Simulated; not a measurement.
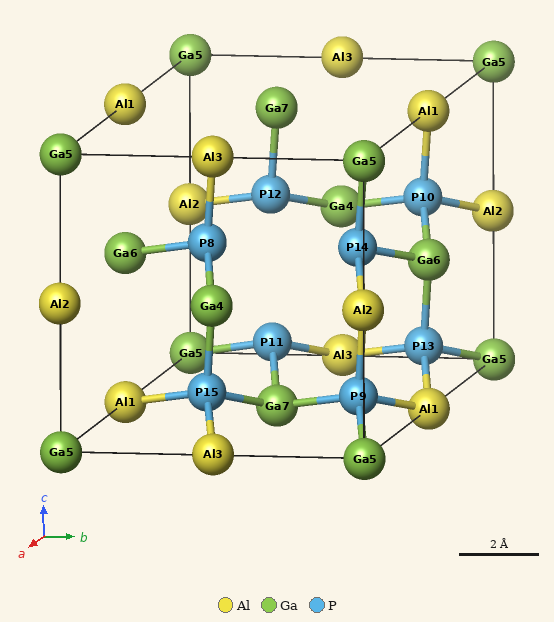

*The input geometry (ball-and-stick view of the cell of the calculation, seen at an oblique angle; atoms are numbered from 1 in the order of the input). An atom can appear more than once, as a periodic image.*

**Single-point calculation, with input and output: Al3Ga4P8**

- system: Al3Ga4P8 (defect cell, 15 atoms in the cell)
- method: DFT, PBE, plane waves, PAW, no spin polarisation

The structure derives from a Materials Project entry. Figures and captions count atoms from 1; the log counts them from 0 in places.

Input file:
```yaml
crystal:
  lattice:
    - [3.896075143, 3.896075143, -5.5019999376]
    - [-3.896075143, 3.896075143, 5.5019999376]
    - [3.896075143, -3.896075143, 5.5019999376]
  atoms:
    - { symbol: Al, position: [0.5, 0.0, 0.0] }
    - { symbol: Al, position: [0.0, -0.0023218716, 0.4976781284] }
    - { symbol: Al, position: [0.0, 0.5023218716, 0.0023218716] }
    - { symbol: Ga, position: [0.0, 0.4984842435, 0.5015157565] }
    - { symbol: Ga, position: [0.0, 0.0015157565, -0.0015157565] }
    - { symbol: Ga, position: [0.5030315129, 0.0015157565, 0.5015157565] }
    - { symbol: Ga, position: [0.496968487, 0.4984842435, -0.0015157565] }
    - { symbol: P, position: [0.750139679, 0.3772298392, 0.6273695182] }
    - { symbol: P, position: [0.7490314164, 0.8744154788, 0.1234468952] }
    - { symbol: P, position: [0.2509685836, 0.8744154788, 0.6253840624] }
    - { symbol: P, position: [0.249860321, 0.3772298392, 0.1270901601] }
    - { symbol: P, position: [0.249860321, 0.3726304818, 0.6227701608] }
    - { symbol: P, position: [0.2509685836, 0.8765531048, 0.1255845212] }
    - { symbol: P, position: [0.750139679, 0.8729098398, 0.6227701608] }
    - { symbol: P, position: [0.7490314164, 0.3746159376, 0.1255845212] }
  host:
    lattice:
      - [3.896075143, 0.0, 0.0]
      - [0.0, 3.896075143, 0.0]
      - [0.0, 0.0, 5.5019999376]
    atoms:
      - { symbol: Al, position: [0.5, 0.5, 0.5] }
      - { symbol: Ga, position: [0.0, 0.0, 0.0] }
      - { symbol: P, position: [0.0, 0.5, 0.2511565549] }
      - { symbol: P, position: [0.5, 0.0, 0.7488434451] }
basis:
  ecutwfc: 420
  xc_grid: 2
kpoints:
  mp_grid: { grid: [2, 2, 2], shift: [0.0, 0.0, 0.0] }
hamiltonian:
  xc: pbe
scf:
  occupations: { method: gaussian, width: 0.01 }
output:
  forces: true
  eigenvalues: true
```

Launch command:
```bash
dft run input.yaml --threads 4 --pin off --max-ram 10240MiB --backend cpu --events-out ev --progress --plain --runs-dir out
```

Output:
```
Engine: dft, x86_64-unknown-linux-gnu
Pseudopotentials: kind: paw
Pseudopotential: Al, paw, valence charge 3, recommended cutoff 420 eV (normal), Al.paw
Pseudopotential: Ga, paw, valence charge 13, recommended cutoff 420 eV (normal), Ga.paw
Pseudopotential: P, paw, valence charge 5, recommended cutoff 420 eV (normal), P.paw
Functional definition: PBE
  parameter kappa = 0.804
  parameter beta = 0.06672455060314922
  exchange = pbe_x(kappa = kappa, mu = beta*pi^2/3)
  correlation = pbe_c(beta = beta)
Crystal: 15 atoms, lattice volume = 334.068 Å³
Basis set: ecut = 420 eV, 6463 PW (Γ), exchange–correlation on 108×108×108 points (8 copies of the dense FFT grid, shifted against one another)
Bands: 66, of which v1, the nominal top of the filled ones, is band 51 counted from 1 (50 counted from 0)
Symmetry: 8 space group operations
Space group: I-4m2 (ITA 119), of the structure as read, at distance tolerance 6.9e-5 Å
k-points: 4 of 8
Non-local potential: Al, projectors of the file, l = 0: 2, l = 1: 2, l = 2: 1
Non-local potential: Ga, projectors of the file, l = 0: 2, l = 1: 2, l = 2: 3, l = 3: 1
Non-local potential: P, projectors of the file, l = 0: 2, l = 1: 2, l = 2: 2
PAW form: soft (Blöchl's): semilocal exchange-correlation on the pseudo side does not see the compensation charge
PAW one-centre angular grid: Al, 110 points (default); XC on 64 Gauss nodes
PAW one-centre angular grid: Ga, 590 points (default); XC on 64 Gauss nodes
PAW one-centre angular grid: P, 110 points (default); XC on 64 Gauss nodes
Initial density: superposition of atomic densities (neutral atoms: chi_scale 0, normalization atom), corrected by the library's trained network
Initial wavefunctions: pseudopotential atomic-orbital guess
Functional: x = pbe(κ = 0.804, μ = 0.2195149727645171), c = pbe(β = 0.06672455060314922)
SCF iter   1: F=—  HF=-22793.373338 eV  |F-HF|=—  |Δ(HF+E_count)|=         —  Δρ=2.41e-3  dr2=4.86e-2  ethr=1.77e-3  ⟨swp⟩=9.2  Hψ=1285  notcnv=0  defer=10
preconditioner: auto → Resta (q_TF=auto, 2.235 Å⁻¹)  ε∞=3.9  [insulator: Δε(μ)=0.147 eV  Ē_g=12.071 eV  σ=0.010 eV  W_gap=0.50  n_scr=58 (ndim 8)  ℏωp=20.4 eV  f_vac=0.000  D(μ)=28.21/eV (n_scr^D=330)  ε∞_Penn≈3.9]
SCF iter   2: F=—  HF=-22793.354977 eV  |F-HF|=—  |Δ(HF+E_count)|=   1.84e-2  Δρ=1.25e-3  dr2=1.48e-2  ethr=4.81e-5  ⟨swp⟩=3.8  Hψ=588  notcnv=0  defer=35
SCF iter   3: F=—  HF=-22793.353008 eV  |F-HF|=—  |Δ(HF+E_count)|=   1.97e-3  Δρ=9.42e-4  dr2=2.06e-3  ethr=1.47e-5  ⟨swp⟩=3.2  Hψ=485  notcnv=0  defer=7
automatic band count: iteration 3 solves 59 bands in place of 66: the levels show a gap, and the empty bands left out lie too high to hold charge; the band table lists the bands solved (type scf.n_extra_bands for more)
SCF iter   4: F=—  HF=-22793.351119 eV  |F-HF|=—  |Δ(HF+E_count)|=   1.89e-3  Δρ=2.49e-4  dr2=2.79e-4  ethr=2.04e-6  ⟨swp⟩=2.0  Hψ=458  notcnv=0  defer=7
SCF iter   5: F=—  HF=-22793.351138 eV  |F-HF|=—  |Δ(HF+E_count)|=   1.84e-5  Δρ=8.73e-5  dr2=3.24e-5  ethr=2.76e-7  ⟨swp⟩=2.0  Hψ=432  notcnv=0  defer=7
SCF iter   6: F=—  HF=-22793.351097 eV  |F-HF|=—  |Δ(HF+E_count)|=   4.07e-5  Δρ=2.30e-5  dr2=1.84e-6  ethr=3.21e-8  ⟨swp⟩=2.0  Hψ=432  notcnv=0  defer=7
SCF iter   7: F=—  HF=-22793.351099 eV  |F-HF|=—  |Δ(HF+E_count)|=   2.28e-6  Δρ=5.82e-6  dr2=2.05e-7  ethr=1.82e-9  ⟨swp⟩=3.0  Hψ=386  notcnv=0  defer=7
SCF iter   8: F=-22793.351099 eV  HF=-22793.351099 eV  |F-HF|=3.74e-9  |Δ(HF+E_count)|=   4.16e-8  Δρ=9.76e-7  dr2=5.06e-9  ethr=9.90e-11  ⟨swp⟩=12.0  Hψ=1038  notcnv=0
SCF 1 converged in 8 iterations: F = -22793.351099 eV  dr2 = 5.06e-9
  greatest PAW one-centre occupation: 0.994 electrons in one spin orbital (limit 2), on the Ga atom at site 5 (counted from 0), in its partial waves of l = 2
```

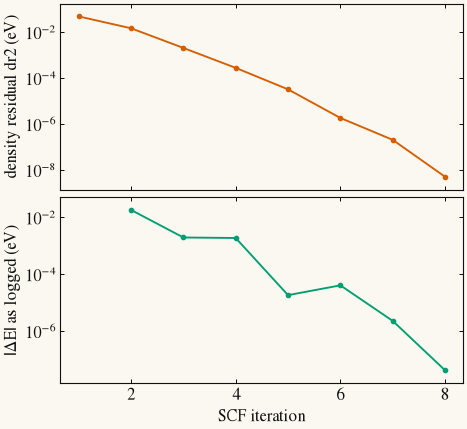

*Convergence of the self-consistent field: density residual dr2 and size of the energy change against the SCF iteration.*

The residual falls at every step.

```
SCF converged after 8 iterations
Free energy (F): -22793.351099 eV
Harris-Foulkes:  -22793.351099 eV  (|F-HF|=3.74e-9)
Internal energy: -22793.349689 eV  (E = F + TS)
E sigma→0 (E₀):  -22793.350394 eV
Entropy (-TS):   -0.001410 eV (-0.094 meV/atom)
Fermi energy:    5.312414 eV
--- Per-component energies (eV) ---
  E_band       = -335.793612
  E_kinetic    = 1082.302469
  E_local      = -10591.481555  (includes V_loc(G=0)·N_el)
  E_nonlocal   = 2002.646317
  E_hartree    = 4843.162827
  E_xc         = -880.173969
  E_vxc        = -795.065619  (∫ρ·V_xc dr)
  E_paw        = -13914.885497  (= ΣΔE_a)
  E_vpaw       = -1720.520497  (= ΣTr[D̂ρ^β])
  E_aug_tail   = -0.000395  (compensation charges beyond the density's cutoff)
  E_ewald      = -5334.919886
  E_smearing   = -0.001410  (= −TS)
  E_closure    = 0.000000  (closes the sum)
  Σ components = -22793.351099   (vs F -22793.351099, Δ=0.00e0)
--- Forces (eV/Å), atoms counted from 1 ---
  atom   1  Al     0.00000000     0.00000000     0.00000000
  atom   2  Al     0.00000000     0.00000000    -0.00452045
  atom   3  Al     0.00000000    -0.00000000     0.00452045
  atom   4  Ga    -0.01792807     0.01792807     0.00000000
  atom   5  Ga     0.01792807    -0.01792807     0.00000000
  atom   6  Ga    -0.01792807    -0.01792807    -0.00000000
  atom   7  Ga     0.01792807     0.01792807    -0.00000000
  atom   8  P      0.05373878     0.00000000    -0.02147258
  atom   9  P      0.00469198     0.00000000     0.00505666
  atom  10  P     -0.00469198     0.00000000     0.00505666
  atom  11  P     -0.05373878     0.00000000    -0.02147258
  atom  12  P     -0.00000000    -0.05373878     0.02147258
  atom  13  P     -0.00000000    -0.00469198    -0.00505666
  atom  14  P     -0.00000000     0.05373878     0.02147258
  atom  15  P     -0.00000000     0.00469198    -0.00505666
  max |Σ_I F_I| component: 5.01e-16 eV/Å
--- Band table (eV) ---
  k-point 0: bands = ["-9.2524", "-9.2420", "-9.2341", "-9.2302", "-9.2302", "-9.2061", "-9.2061", "-9.1802", "-9.1763", "-9.1763", "-9.1718", "-9.1404", "-9.1379", "-9.1225", "-9.1208", "-9.1208", "-9.1153", "-9.1064", "-9.1064", "-9.0962", "-6.5411", "-4.9513", "-4.9513", "-4.6774", "-4.4818", "-4.0186", "-4.0186", "-4.0113", "-1.2653", "-0.9291", "-0.9291", "-0.6982", "-0.3832", "-0.3541", "1.9602", "2.8258", "2.8403", "2.8403", "3.1627", "3.1627", "3.1860", "4.2219", "4.2518", "4.2518", "4.2861", "4.3090", "4.7520", "4.7520", "4.7631", "5.6306", "5.7267", "5.7267", "6.8199", "6.8199", "7.0282", "7.0340", "7.1554", "7.2949", "7.2949"]
  k-point 1: bands = ["-9.2449", "-9.2403", "-9.2348", "-9.2298", "-9.2189", "-9.2126", "-9.1986", "-9.1916", "-9.1780", "-9.1757", "-9.1626", "-9.1574", "-9.1301", "-9.1295", "-9.1186", "-9.1183", "-9.1150", "-9.1141", "-9.1016", "-9.1013", "-5.9614", "-5.7952", "-4.6876", "-4.5664", "-4.5084", "-4.4873", "-4.3576", "-4.1301", "-0.6394", "-0.5361", "-0.2863", "-0.0769", "0.1236", "1.2957", "1.8207", "2.1068", "2.2328", "2.3318", "2.4213", "2.5104", "2.8772", "3.4055", "3.4234", "3.4433", "3.4575", "3.9667", "3.9674", "4.1589", "4.6268", "4.6318", "5.4626", "5.4866", "7.5549", "7.5883", "7.6476", "8.0031", "8.0152", "8.0708", "8.4996"]
  k-point 2: bands = ["-9.2377", "-9.2365", "-9.2338", "-9.2242", "-9.2110", "-9.2102", "-9.2025", "-9.2019", "-9.1732", "-9.1727", "-9.1725", "-9.1652", "-9.1260", "-9.1256", "-9.1248", "-9.1238", "-9.1094", "-9.1081", "-9.1080", "-9.1075", "-5.6995", "-5.5946", "-5.1097", "-5.0812", "-4.8034", "-4.4777", "-3.9629", "-3.9538", "-0.5533", "-0.2200", "0.0771", "0.1795", "0.7298", "1.3125", "1.9804", "1.9878", "2.0133", "2.0965", "2.1507", "2.1549", "2.5622", "2.5954", "3.0706", "3.7582", "3.7620", "3.8897", "3.9032", "3.9334", "4.1785", "4.1961", "5.1751", "5.3124", "7.8333", "7.8497", "8.3310", "8.7343", "8.8556", "8.9537", "9.6313"]
  k-point 3: bands = ["-9.2548", "-9.2396", "-9.2323", "-9.2323", "-9.2304", "-9.2058", "-9.2058", "-9.1799", "-9.1768", "-9.1768", "-9.1715", "-9.1404", "-9.1367", "-9.1222", "-9.1222", "-9.1220", "-9.1142", "-9.1068", "-9.1068", "-9.0960", "-5.8686", "-5.4089", "-5.0738", "-5.0738", "-4.8440", "-4.4387", "-3.9618", "-3.9618", "-1.0422", "0.0229", "0.0229", "0.3028", "0.9107", "1.6235", "1.6792", "1.8761", "2.0655", "2.1486", "2.1486", "2.1829", "2.5673", "2.5673", "3.0800", "3.6875", "3.6875", "3.9045", "3.9354", "3.9354", "4.1584", "4.2502", "5.2435", "5.2435", "7.7155", "7.9765", "8.4863", "8.4863", "8.9222", "8.9340", "9.8651"]
```

Summary:

| quantity | value |
| --- | --- |
| outcome | converged |
| electrons treated | 101 |
| free energy | −22793.3511 eV |
| Fermi energy | 5.312 eV |
| gap on the k-point mesh | none (metallic) |
| largest force (length of the vector) | 0.058 eV/Å |
| hardware | 4 threads of Intel Xeon @ 2.50GHz (Skylake/Cascade Lake), 189 GiB of memory available, shared host |
| wall time | 3.8 s (CPU time 11 s) |
| peak memory | 0.78 GiB |

Settings chosen away from the usual ones: kpoints.mp_grid.grid set to [2, 2, 2] (from [3, 3, 3]); magnetization removed. These settings are looser than, or depart from, a standard set-up, so the numbers are not reference values for this system.
